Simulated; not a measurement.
# Maleic anhydride (C₄H₂O₃): one molecule under many settings

How do the results and run time of maleic anhydride (C₄H₂O₃) respond when the settings are drawn wide?

Program: an electronic-structure code, Gaussian basis. Level of theory: the settings change from run to run. These are calculated values, not measurements.

## 1. The relaxed structure

The structure was relaxed beforehand with PBE0-D4 in a triple-zeta def2 set.

SMILES `O=C1C=CC(=O)O1`, 9 atoms, charge 0, spin multiplicity 1.

Atoms are counted from 1 here; the program's logs count them from 0.

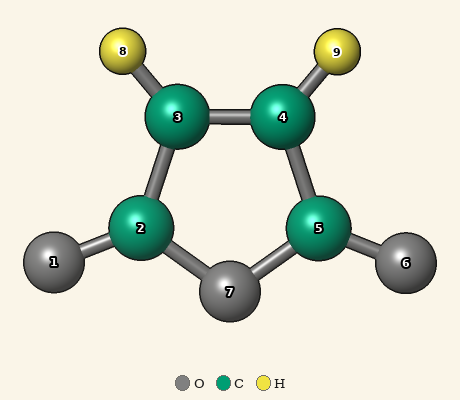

The geometry (oxygen grey, carbon teal, hydrogen yellow); atoms are numbered from 1 in the order of the file.

## 2. BHLYP/cc-pVTZ-DK

This run has coordinates scaled by 1.25, a grid of angular degree 11, D3(BJ) with three-body dispersion.

File in.yaml:

```yaml
crystal:
  periodic: [false, false, false]
  atoms:
    - {symbol: O, position_ang: [1.950683, -1.158826, -2.100285]}
    - {symbol: C, position_ang: [1.023432, -0.516356, -1.137326]}
    - {symbol: C, position_ang: [0.165024, -1.236981, 0.339458]}
    - {symbol: C, position_ang: [-0.747178, -0.039425, 1.035187]}
    - {symbol: C, position_ang: [-0.517298, 1.506329, 0.037751]}
    - {symbol: O, position_ang: [-1.105943, 2.853931, 0.230920]}
    - {symbol: O, position_ang: [0.562809, 1.140028, -1.253985]}
    - {symbol: H, position_ang: [0.322098, -2.527536, 0.702169]}
    - {symbol: H, position_ang: [-1.543004, -0.079040, 2.124611]}
basis:
  gaussian: {orbitals: cc-pVTZ-DK, final_grid: {core_spheres: 5, valence_spheres: 4, degree: 11}}
hamiltonian: {xc: {name: BHLYP}, dispersion: d3bjatm}
output: {forces: true}
```

Started as:

```console
$ dft run in.yaml --threads 4 --pin off --events-out ev --progress --plain --max-ram 10444MiB
```

Log (excerpt; [...] marks lines left out):

```text
Functional definition: BHLYP
  name "BHLYP"
  cite "Becke, J. Chem. Phys. 98, 1372 (1993) doi:10.1063/1.464304"
  cite "Becke, Phys. Rev. A 38, 3098 (1988) doi:10.1103/PhysRevA.38.3098"
  cite "Lee, Yang & Parr, Phys. Rev. B 37, 785 (1988) doi:10.1103/PhysRevB.37.785"
[...]
1459 factors; their error is unknown
[...]
mean field -10309.63223878 eV, -378.8719966554 hartree, gradient 2.9e-5 eV, S^2 0.000000; 0 other end points of the search recorded, 0 dependent functions left out
[...]
reference -10309.63241191 eV, -378.8720030179 hartree; 25, 25 occupied and 213, 213 virtual orbitals, 1459 factors
Total energy: -10309.87535973 eV, -378.8809311856 hartree
Relativity: scalar
Atom 0 at     1.950683    -1.158826    -2.100285 Å, force    -7.920856     5.603268     8.174651 eV/Å
Atom 1 at     1.023432    -0.516356    -1.137326 Å, force     3.472215    -2.031900    -3.772205 eV/Å
Atom 2 at     0.165024    -1.236981     0.339458 Å, force    -2.228037     4.177292     1.142153 eV/Å
Atom 3 at    -0.747178    -0.039425     1.035187 Å, force     2.965571    -2.641172    -2.819262 eV/Å
Atom 4 at    -0.517298     1.506329     0.037751 Å, force    -1.983988     5.130991     0.389028 eV/Å
Atom 5 at    -1.105943     2.853931     0.230920 Å, force     5.096185   -11.485532    -1.753039 eV/Å
Atom 6 at     0.562809     1.140028    -1.253985 Å, force    -1.825820    -3.802296     4.150994 eV/Å
Atom 7 at     0.322098    -2.527536     0.702169 Å, force    -0.581891     4.880125    -1.387810 eV/Å
Atom 8 at    -1.543004    -0.079040     2.124611 Å, force     3.006622     0.169223    -4.124511 eV/Å
Dipole moment:    -0.414646    -0.863487     0.942671 e Å
```

Wall time 3.2 s (4 threads of Arm Neoverse V1, shared host); peak memory 0.65 GiB.

Largest force 12.687 eV/Å, dipole 6.46 D.

## 3. B2PLYP/STO-3G

Options: a point charge of -1.00 e beside it, the search for lower states set to off.

File in.yaml:

```yaml
crystal:
  periodic: [false, false, false]
  atoms:
    - {symbol: O, position_ang: [1.560547, -0.927061, -1.680228]}
    - {symbol: C, position_ang: [0.818745, -0.413085, -0.909861]}
    - {symbol: C, position_ang: [0.132019, -0.989585, 0.271567]}
    - {symbol: C, position_ang: [-0.597742, -0.031540, 0.828149]}
    - {symbol: C, position_ang: [-0.413838, 1.205063, 0.030201]}
    - {symbol: O, position_ang: [-0.884755, 2.283145, 0.184736]}
    - {symbol: O, position_ang: [0.450248, 0.912022, -1.003188]}
    - {symbol: H, position_ang: [0.257678, -2.022029, 0.561735]}
    - {symbol: H, position_ang: [-1.234403, -0.063232, 1.699689]}
basis:
  gaussian: {orbitals: STO-3G, point_charges: [{charge: -1.00, position_ang: [5.422, -0.076, 0.480]}]}
hamiltonian: {xc: {name: B2PLYP}}
scf: {lower_state_search: off}
```

The command is unchanged.

Log (excerpt; [...] marks lines left out):

```text
Functional definition: B2PLYP
  name "B2PLYP"
  cite "Grimme, J. Chem. Phys. 124, 034108 (2006) doi:10.1063/1.2148954"
  cite "Becke, Phys. Rev. A 38, 3098 (1988) doi:10.1103/PhysRevA.38.3098"
  cite "Lee, Yang & Parr, Phys. Rev. B 37, 785 (1988) doi:10.1103/PhysRevB.37.785"
[...]
534 factors; integrals over basis functions are off by at most 3.7e-5 eV
[...]
mean field -10165.54759578 eV, -373.5769836893 hartree, gradient 5.2e-6 eV, S^2 0.000000; 0 other end points of the search recorded, 0 dependent functions left out
7 core orbitals not correlated: weight in the atoms' cores, before any rotation towards them, 1.000 or more for the frozen orbitals, at most 0.000 for the correlated occupied ones
reference -10165.54768984 eV, -373.5769871459 hartree; 18, 18 occupied and 12, 12 virtual orbitals, 534 factors
second order -13.93402517 eV of doubles, -0.00000000 eV of singles
Total energy: -10169.30987664 eV, -373.7152449605 hartree
Checks for a lower state left out: stability, starts, cluster_reference, orbital_swaps, neighbouring_geometries, increment
```

It took 0.35 s on 4 threads of Arm Neoverse V1, shared host.

## 4. B97/6-31G*

This run has charge -1, multiplicity 2.

in.yaml, as its differences from that of step 3:

```diff
@@ -13,4 +13,6 @@
 basis:
-  gaussian: {orbitals: STO-3G, point_charges: [{charge: -1.00, position_ang: [5.422, -0.076, 0.480]}]}
-hamiltonian: {xc: {name: B2PLYP}}
-scf: {lower_state_search: off}
+  gaussian: {orbitals: "6-31G*"}
+total_charge: -1
+magnetization: {spin_polarized: true, initial_magnetization: 1}
+hamiltonian: {xc: {name: B97}}
+output: {forces: true}
```

The command is unchanged.

Log (excerpt; [...] marks lines left out):

```text
Functional definition: B97
  name "B97"
  cite "Becke, J. Chem. Phys. 107, 8554 (1997) doi:10.1063/1.475007"
[...]
      + integral(e_c_pw_opposite_spin*poly(b97_u_opposite, cos0, cos1, cos2))
1015 factors; integrals over basis functions are off by at most 1.2e-3 eV
[...]
mean field -10318.23809727 eV, -379.1882561218 hartree, gradient 4.1e-5 eV, S^2 0.753662; 0 other end points of the search recorded, 0 dependent functions left out
[...]
reference -10318.23810981 eV, -379.1882565826 hartree; 26, 25 occupied and 83, 84 virtual orbitals, 1015 factors
Total energy: -10318.23810981 eV, -379.1882565826 hartree
Atom 0 at     1.560547    -0.927061    -1.680228 Å, force     2.809164    -1.557166    -3.090575 eV/Å
Atom 1 at     0.818745    -0.413085    -0.909861 Å, force    -2.531853    -0.561951     3.660052 eV/Å
Atom 2 at     0.132019    -0.989585     0.271567 Å, force     2.452969    -1.777539    -2.512808 eV/Å
Atom 3 at    -0.597742    -0.031540     0.828149 Å, force    -1.603123     3.547459     0.580548 eV/Å
Atom 4 at    -0.413838     1.205063     0.030201 Å, force     0.243002    -4.204874     1.543807 eV/Å
Atom 5 at    -0.884755     2.283145     0.184736 Å, force    -1.554096     4.170951     0.237147 eV/Å
Atom 6 at     0.450248     0.912022    -1.003188 Å, force     0.257160     0.535579    -0.584669 eV/Å
Atom 7 at     0.257678    -2.022029     0.561735 Å, force     0.077931    -0.226584    -0.004145 eV/Å
Atom 8 at    -1.234403    -0.063232     1.699689 Å, force    -0.151153     0.074125     0.170644 eV/Å
Dipole moment:    -0.133361    -0.277713     0.303179 e Å
```

It took 5.5 s on 4 threads of Arm Neoverse V1, shared host; peak memory 0.39 GiB.

Largest force 4.486 eV/Å, ⟨S²⟩ 0.754.

## 5. wB97/6-31G

in.yaml, as its differences from that of step 4:

```diff
@@ -13,6 +13,4 @@
 basis:
-  gaussian: {orbitals: "6-31G*"}
-total_charge: -1
-magnetization: {spin_polarized: true, initial_magnetization: 1}
-hamiltonian: {xc: {name: B97}}
+  gaussian: {orbitals: 6-31G}
+hamiltonian: {xc: {name: wB97}}
 output: {forces: true}
```

Same command.

Log (excerpt; [...] marks lines left out):

```text
Functional definition: wB97
  name "wB97"
  cite "Chai & Head-Gordon, J. Chem. Phys. 128, 084106 (2008) doi:10.1063/1.2834918"
  cite "Becke, J. Chem. Phys. 107, 8554 (1997) doi:10.1063/1.475007"
[...]
  # The coefficients of nought are those of the uniform gas.
[...]
      + integral(e_c_pw_opposite_spin*poly(b97_u_opposite, 1, cos1, cos2, cos3, cos4))
797 factors; integrals over basis functions are off by at most 2.1e-4 eV
337 factors; integrals over basis functions are off by at most 1.0e-5 eV
[...]
mean field -10315.21761067 eV, -379.0772552865 hartree, gradient 2.9e-5 eV, S^2 0.000000; 0 other end points of the search recorded, 0 dependent functions left out
[...]
reference -10315.21760557 eV, -379.0772550990 hartree; 25, 25 occupied and 42, 42 virtual orbitals, 797 factors
Total energy: -10315.21760557 eV, -379.0772550990 hartree
Atom 0 at     1.560547    -0.927061    -1.680228 Å, force     1.729316    -1.260290    -1.768323 eV/Å
Atom 1 at     0.818745    -0.413085    -0.909861 Å, force    -0.789707    -0.138395     1.125256 eV/Å
Atom 2 at     0.132019    -0.989585     0.271567 Å, force     0.068376    -0.522908     0.140688 eV/Å
Atom 3 at    -0.597742    -0.031540     0.828149 Å, force    -0.323579    -0.008398     0.439277 eV/Å
Atom 4 at    -0.413838     1.205063     0.030201 Å, force     0.097563    -1.303336     0.448605 eV/Å
Atom 5 at    -0.884755     2.283145     0.184736 Å, force    -1.134430     2.499278     0.415774 eV/Å
Atom 6 at     0.450248     0.912022    -1.003188 Å, force     0.371142     0.772955    -0.843833 eV/Å
Atom 7 at     0.257678    -2.022029     0.561735 Å, force     0.001576    -0.033807     0.012877 eV/Å
Atom 8 at    -1.234403    -0.063232     1.699689 Å, force    -0.020258    -0.005101     0.029681 eV/Å
Dipole moment:    -0.299795    -0.624312     0.681563 e Å
```

Run time: 1.8 s. Hardware: 4 threads of Arm Neoverse V1, shared host.

Largest force 2.776 eV/Å, dipole 4.67 D.

## 6. CAM-B3LYP/aug-cc-pVDZ

Options: finite nuclei, D3(BJ) dispersion, high accuracy.

in.yaml, as its differences from that of step 5:

```diff
@@ -13,4 +13,5 @@
 basis:
-  gaussian: {orbitals: 6-31G}
-hamiltonian: {xc: {name: wB97}}
+  gaussian: {orbitals: aug-cc-pVDZ, nuclear_model: gaussian}
+hamiltonian: {xc: {name: CAM-B3LYP}, dispersion: d3bj}
+accuracy: high
 output: {forces: true}
```

Same command.

Log (excerpt; [...] marks lines left out):

```text
Functional definition: CAM-B3LYP
  name "CAM-B3LYP"
  cite "Yanai, Tew & Handy, Chem. Phys. Lett. 393, 51 (2004) doi:10.1016/j.cplett.2004.06.011"
  cite "Iikura, Tsuneda, Yanai & Hirao, J. Chem. Phys. 115, 3540 (2001) doi:10.1063/1.1383587"
  cite "Becke, Phys. Rev. A 38, 3098 (1988) doi:10.1103/PhysRevA.38.3098"
  cite "Lee, Yang & Parr, Phys. Rev. B 37, 785 (1988) doi:10.1103/PhysRevB.37.785"
  cite "Vosko, Wilk & Nusair, Can. J. Phys. 58, 1200 (1980) doi:10.1139/p80-159"
[...]
  # Exact exchange under (alpha + beta erf(omega r))/r, Becke's under what is left of 1/r.
[...]
3466 factors; integrals over basis functions are off by at most 2.6e-9 eV
693 factors; integrals over basis functions are off by at most 2.2e-9 eV
[...]
mean field -10318.37354854 eV, -379.1932338641 hartree, gradient 6.3e-8 eV, S^2 0.000000; 0 other end points of the search recorded, 0 dependent functions left out
[...]
Total energy: -10318.52716177 eV, -379.1988790461 hartree
Atom 0 at     1.560547    -0.927061    -1.680228 Å, force     0.330976    -0.224857    -0.345754 eV/Å
Atom 1 at     0.818745    -0.413085    -0.909861 Å, force    -0.112233     0.009062     0.147222 eV/Å
Atom 2 at     0.132019    -0.989585     0.271567 Å, force     0.036581    -0.091173    -0.008611 eV/Å
Atom 3 at    -0.597742    -0.031540     0.828149 Å, force    -0.062049     0.038277     0.066294 eV/Å
Atom 4 at    -0.413838     1.205063     0.030201 Å, force     0.030841    -0.178902     0.038136 eV/Å
Atom 5 at    -0.884755     2.283145     0.184736 Å, force    -0.207515     0.482111     0.064944 eV/Å
Atom 6 at     0.450248     0.912022    -1.003188 Å, force     0.091683     0.190979    -0.208486 eV/Å
Atom 7 at     0.257678    -2.022029     0.561735 Å, force     0.026824    -0.219056     0.061308 eV/Å
Atom 8 at    -1.234403    -0.063232     1.699689 Å, force    -0.135109    -0.006441     0.184947 eV/Å
Dipole moment:    -0.276581    -0.575968     0.628786 e Å
```

Run time: 11 s. Hardware: 4 threads of Arm Neoverse V1, shared host; peak memory 1.2 GiB.

Largest force 0.529 eV/Å, dipole 4.31 D.

[end of part 1 of 2]
